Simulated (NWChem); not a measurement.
# One shape, several levels: C3H8 (propane)

We compute a comparison of 3 runs (HF/6-31G*, HF/def2-SVP, PBE0/def2-SVP) of C3H8 (propane). 

The calculation is run with NWChem 7.3.0.

**Experimental background.**

Q: How long are the bonds?
A: The C–C bond length is $1.52226 \pm 0.00006$ Å [2]. The C–H lengths are $1.08940 \pm 0.00022$ Å for the methyl hydrogen in the plane of the carbon atoms, $1.09087 \pm 0.00010$ Å for the methyl hydrogens out of that plane, and $1.09184 \pm 0.00015$ Å in the methylene group [2].

Q: What are the bond angles?
A: The C–C–C angle is $112.070 \pm 0.006^\circ$ [2]. The H–C–H angle is $106.448 \pm 0.044^\circ$ in the methylene group and $107.642 \pm 0.031^\circ$ between the two out-of-plane methyl hydrogens [2].

Q: How was this structure obtained?
A: It is a semiexperimental equilibrium structure, from a weighted fit to the gas-phase rotational constants of six isotopologues, corrected with MP2 rovibrational terms [2]. A second fit, with a different weighting (IRLS), moves the bond lengths by up to about $0.0004$ Å [2], which is more than the uncertainties given above.

Q: What are the rotational constants?
A: For the vibrational ground state of the parent isotopologue, $A_0 = 29207.47$ MHz, $B_0 = 8445.97$ MHz and $C_0 = 7459.00$ MHz, quoted from earlier work [2]. Zero-point motion makes these constants lower, by roughly 1%, than those of the static equilibrium structure, to which the lengths and angles above already refer.

Q: How strongly does the molecule bind a positron?
A: Resonant annihilation of positrons in the low-pressure gas gives a binding energy of $16 \pm 3$ meV for the neutral molecule [1]. This is described as an improved measurement; an earlier one, quoted in the same paper, gave $10$ meV [1].

Sources

[1] "Effect of chlorination on positron binding to hydrocarbons: experiment and theory" (2021, arXiv:2104.05338)
[2] "Equilibrium Structures of Propane and 2,2-Difluoropropane and Comparison with Other Two-Top Molecules" (2024, doi:10.3390/molecules29204877)

This is context; the session makes no direct comparison.

## (1) Starting point

C3H8 has 11 atoms, charge 0, and is taken as a singlet. SMILES: `CCC`. The coordinates come from a PBE0-D4/def2-TZVP relaxation.

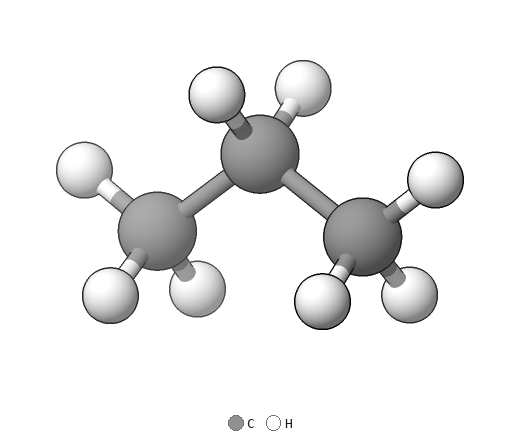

The structure, seen from a chosen angle (carbon grey, hydrogen white).

## (2) Energy and gradient at HF/6-31G(d) (spherical functions) (run 1)

File job.xyz:

```xyz
11
C3H8 hf
C     -0.832500     0.724300    -0.658500
C     -0.124000     0.185100     0.572600
C      0.924300    -0.861400     0.234500
H     -1.340400    -0.077400    -1.202300
H     -0.122300     1.189000    -1.348600
H     -1.581700     1.475200    -0.396800
H      0.347000     1.012100     1.114700
H     -0.861000    -0.244700     1.259400
H      1.423000    -1.237800     1.130800
H      1.692700    -0.448800    -0.425700
H      0.475000    -1.715700    -0.280200
```

File run.py:

```python
from ase.io import read
from ase.calculators.nwchem import NWChem

molecule = read('job.xyz')

calc = NWChem(
    label='job',
    theory='scf',
    memory='2200 mb',
    basis='6-31G*',
    basispar='spherical bse',
    scf={'nopen': '0', 'rhf': None, 'thresh': '1e-08', 'maxiter': '80'},
)
molecule.calc = calc

forces = molecule.get_forces()
e = molecule.get_potential_energy()
print(f"E = {e:.6f} eV")
print("forces (eV/A):")
for s, f in zip(molecule.symbols, forces):
    print(f"{s:2s} {f[0]:10.5f} {f[1]:10.5f} {f[2]:10.5f}")
print("dipole (e A):", molecule.get_dipole_moment().round(4))
```

The run is started by

```
$ export ASE_NWCHEM_COMMAND="nwchem PREFIX.nwi > PREFIX.nwo"
$ python run.py
```

The log of the run:

```text
E = -3218.089552 eV
forces (eV/A):
C    -0.22127    0.16697   -0.42850
C    -0.12136    0.18219    0.56657
C     0.34576   -0.34957   -0.14038
H     0.10423    0.19258    0.12285
H    -0.17401   -0.09585    0.15745
H     0.17041   -0.17057   -0.05435
H    -0.11153   -0.20121   -0.13894
H     0.17818    0.10043   -0.17304
H    -0.11637    0.08881   -0.20121
H    -0.16640   -0.10228    0.16111
H     0.11241    0.18851    0.12840
dipole (e A): [-0.0028  0.0041  0.0127]
```

The calculator wrote job.nwi:

```
title "job"

permanent_dir job

scratch_dir job

start job

geometry units angstrom nocenter noautosym noautoz
  C  -8.3250000000000002e-01 7.2430000000000005e-01 -6.5849999999999997e-01
  C  -1.2400000000000000e-01 1.8509999999999999e-01 5.7260000000000000e-01
  C  9.2430000000000001e-01 -8.6140000000000005e-01 2.3449999999999999e-01
  H  -1.3404000000000000e+00 -7.7399999999999997e-02 -1.2022999999999999e+00
  H  -1.2230000000000001e-01 1.1890000000000001e+00 -1.3486000000000000e+00
  H  -1.5817000000000001e+00 1.4752000000000001e+00 -3.9679999999999999e-01
  H  3.4699999999999998e-01 1.0121000000000000e+00 1.1147000000000000e+00
  H  -8.6099999999999999e-01 -2.4470000000000000e-01 1.2594000000000001e+00
  H  1.4230000000000000e+00 -1.2378000000000000e+00 1.1308000000000000e+00
  H  1.6927000000000001e+00 -4.4879999999999998e-01 -4.2570000000000002e-01
  H  4.7499999999999998e-01 -1.7157000000000000e+00 -2.8020000000000000e-01
end

memory 2200 mb

basis spherical bse noprint
   * library 6-31G*
end

scf
  nopen 0
  rhf
  thresh 1e-08
  maxiter 80
end

task scf gradient
```

job.nwo:

```text
Northwest Computational Chemistry Package (NWChem) 7.3.0
             --------------------------------------------------------

           Job information
           ---------------

    nwchem branch   = 7.3.0
    use scalapack   = T
    input           = job.nwi
    prefix          = job.
    data base       = job/job.db
    status          = startup
    nproc           =        1

           Memory information
           ------------------

[... 5 lines left out ...]
    hardfail = no
[... 137 lines left out ...]
         Quadratically convergent ROHF
[... 14 lines left out ...]
       Final RHF  results
[... 4 lines left out ...]
      Two-electron energy =    120.800529585697
[... 32 lines left out ...]
                       ROHF Final Molecular Orbital Analysis
[... 209 lines left out ...]
                 ----------------------------------------
                 |  Time  |  1-e(secs)   |  2-e(secs)   |
                 ----------------------------------------
                 |  CPU   |       0.00   |       0.43   |
                 ----------------------------------------
                 |  WALL  |       0.00   |       0.43   |
                 ----------------------------------------

 Task  times  cpu:        4.7s     wall:        4.7s
 Total times  cpu:        4.7s     wall:        4.7s
```

It took 6 s on 1 thread of Intel Xeon 6975P-C (Granite Rapids), shared host; peak memory 0.099 GiB.

## (3) Energy and forces at HF/def2-SVP (run 2)

File geom.nw:

```
start geom
title "C3H8"
memory total 2200 mb

geometry units angstroms noautosym nocenter noautoz
 C       -0.832500       0.724300      -0.658500
 C       -0.124000       0.185100       0.572600
 C        0.924300      -0.861400       0.234500
 H       -1.340400      -0.077400      -1.202300
 H       -0.122300       1.189000      -1.348600
 H       -1.581700       1.475200      -0.396800
 H        0.347000       1.012100       1.114700
 H       -0.861000      -0.244700       1.259400
 H        1.423000      -1.237800       1.130800
 H        1.692700      -0.448800      -0.425700
 H        0.475000      -1.715700      -0.280200
end

basis spherical bse
 * library def2-SVP
end

scf
 singlet
 rhf
 thresh 1e-08
 maxiter 80
 noprint "final vectors analysis"
end

task scf gradient
```

The run is started by

```
$ nwchem geom.nw > geom.out
```

The log of the run:

```text
[...]
  functions       =    82
[...]
  wavefunction    = RHF
[...]
         Total SCF energy =   -118.182097769222
      One-electron energy =   -321.662146244217
      Two-electron energy =    120.691041931065
 Nuclear repulsion energy =     82.789006543930
        Time for solution =      5.9s
[...]
                         RHF ENERGY GRADIENTS
    atom               coordinates                        gradient
                 x          y          z           x          y          z
   1 C      -1.573197   1.368729  -1.244385    0.002009  -0.001636   0.003178
   2 C      -0.234326   0.349788   1.082057    0.000758  -0.001152  -0.003620
   3 C       1.746674  -1.627810   0.443141   -0.002873   0.002865   0.000697
   4 H      -2.532989  -0.146265  -2.272018    0.000036  -0.000627  -0.000232
   5 H      -0.231113   2.246884  -2.548484    0.000632  -0.000024  -0.000328
   6 H      -2.988980   2.787724  -0.749843   -0.000325   0.000330   0.000082
   7 H       0.655735   1.912592   2.106478    0.000387   0.000643   0.000401
   8 H      -1.627054  -0.462416   2.379921   -0.000565  -0.000351   0.000503
   9 H       2.689080  -2.339103   2.136902    0.000247  -0.000194   0.000392
  10 H       3.198739  -0.848109  -0.804456    0.000152   0.000398  -0.000567
  11 H       0.897620  -3.242203  -0.529501   -0.000458  -0.000250  -0.000507
[...]
```

It took 8.1 s on 1 thread of Intel Xeon 6975P-C (Granite Rapids), shared host; peak memory 0.098 GiB.

## (4) Energy and forces at PBE0/def2-SVP (run 3)

File m1.xyz:

```xyz
11
C3H8
C     -0.832500     0.724300    -0.658500
C     -0.124000     0.185100     0.572600
C      0.924300    -0.861400     0.234500
H     -1.340400    -0.077400    -1.202300
H     -0.122300     1.189000    -1.348600
H     -1.581700     1.475200    -0.396800
H      0.347000     1.012100     1.114700
H     -0.861000    -0.244700     1.259400
H      1.423000    -1.237800     1.130800
H      1.692700    -0.448800    -0.425700
H      0.475000    -1.715700    -0.280200
```

File m1.nw:

```
start m1
title "C3H8"
memory stack 880 mb heap 220 mb global 1100 mb
geometry units angstroms noautosym nocenter noautoz
 load m1.xyz
end
basis spherical bse
 * library def2-SVP
end
dft
 xc pbe0
 grid xfine
 convergence energy 1e-08
 iterations 100
 mulliken
 noprint "final vectors analysis"
end
task dft gradient
```

The run is started by

```
$ nwchem m1.nw > m1.out
```

The log of the run:

```text
[...]
          Wavefunction type:  closed shell.
          No. of atoms     :    11
          No. of electrons :    26
[...]
          Charge           :     0
          Spin multiplicity:     1
[...]
          AO basis - number of functions:    82
[...]
              XC Information
              --------------
                         PBE0 Method XC Functional
                     Hartree-Fock (Exact) Exchange  0.250
          PerdewBurkeErnzerhof Exchange Functional  0.750
            Perdew 1991 LDA Correlation Functional  1.000 local
           PerdewBurkeErnz. Correlation Functional  1.000 non-local
[...]
 d= 0,ls=0.0,diis     1   -118.8800706177 -2.02D+02  4.79D-03  1.70D-01     4.5
[...]
 d= 0,ls=0.0,diis     8   -118.9013141259 -9.61D-11  1.08D-07  6.80D-11    25.9
         Total DFT energy =     -118.901314125950
      One electron energy =     -322.046683540368
           Coulomb energy =      139.456443479031
    Exchange-Corr. energy =      -19.100080608543
 Nuclear repulsion energy =       82.789006543930
[...]
      Total Density - Mulliken Population Analysis
     ---------------------------------------------
    Atom       Charge   Shell Charges
 -----------   ------   -------------------------------------------------------
    1 C    6     6.09   1.99  0.89  0.17  2.12  0.90  0.03
    2 C    6     6.13   1.99  0.90  0.19  2.11  0.90  0.04
    3 C    6     6.09   1.99  0.89  0.17  2.12  0.90  0.03
    4 H    1     0.96   0.74  0.20  0.02
    5 H    1     0.96   0.74  0.20  0.02
    6 H    1     0.96   0.74  0.19  0.02
    7 H    1     0.96   0.75  0.19  0.02
    8 H    1     0.96   0.75  0.19  0.02
    9 H    1     0.96   0.74  0.19  0.02
   10 H    1     0.96   0.74  0.20  0.02
[...]
  wavefunction    = closed shell
[...]
```

It took 32 s on 1 thread of Intel Xeon 6975P-C (Granite Rapids), shared host; peak memory 0.14 GiB.

## (5) All runs side by side

```
run                            level  iteration cap  module  energy (Eh)  dipole moment (D)  largest force (eV/Å)  wall time
  1  HF/6-31G* (spherical functions)             80     scf  -118.262611               0.07                 0.607        6 s
  2                      HF/def2-SVP             80     scf  -118.182098               0.05                 0.212      8.1 s
  3                    PBE0/def2-SVP            100     dft  -118.901314               0.05                 0.320       32 s
```

## (6) Results

| quantity | value |
| --- | --- |
| run 3: total energy | -118.90131 Eh |
| run 3: dipole moment | 0.05 D |
| run 3: largest force on an atom | 0.320 eV/Å |

The dipole moment (its size) runs from 0.05 D (PBE0/def2-SVP) to 0.07 D (HF/6-31G*). The two ends differ in method and basis. All runs together took 46 s, the longest 32 s.
